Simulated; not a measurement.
# HgS: the dielectric function

HgS (space group P3₂21, No. 154); a = 4.145 Å and c = 9.496 Å. The run used PBEsol, for independent particles, on a mesh of 9 × 9 × 3 k-points with the bands interpolated in between, with Gaussian lines of 0.17 eV full width.

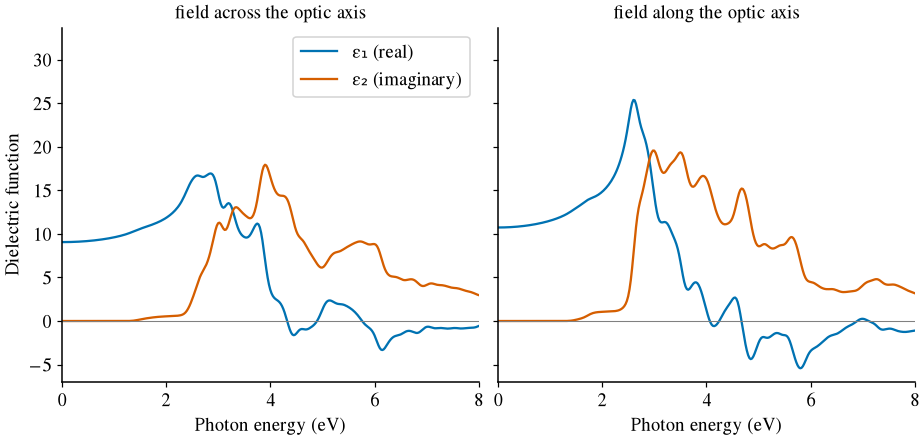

With the ions held still, the dielectric constant at zero frequency is 9.06 with the field across the optic axis; its root, 3.01, is the refractive index between the lattice vibrations and the gap. ε₂ is largest at 3.9 eV, where it reaches 17.9, with further clear peaks at 3.3 and 5.7 eV. ε₁ first turns negative at 4.3 eV. With the field along the optic axis, ε₁ starts from 10.73 (an index of 3.28). ε₂ is largest at 3.0 eV (19.6) and almost as large at 3.5 eV, with further clear peaks at 3.9 and 4.7 eV. ε₁ first turns negative at 4.1 eV. The smallest vertical gap is 1.38 eV; what little ε₂ shows below it comes from the line width.

Excitons are missing, so measured absorption is stronger near its onset. Local fields are left out too. Two errors of the gap work against each other: PBEsol as a rule makes it too small, and leaving out spin–orbit coupling, which is sizeable for Hg, as a rule makes it too large.

Values given without a source come from calculations.

The run (SCF, optical response and bands, PBEsol, HgS, 6 atoms, k-mesh 6×6×3, cutoff 420 eV, dense mesh 9×9×3) took 3.3 min on 4 threads of Intel Xeon at 2.50GHz (Skylake/Cascade Lake), shared host.
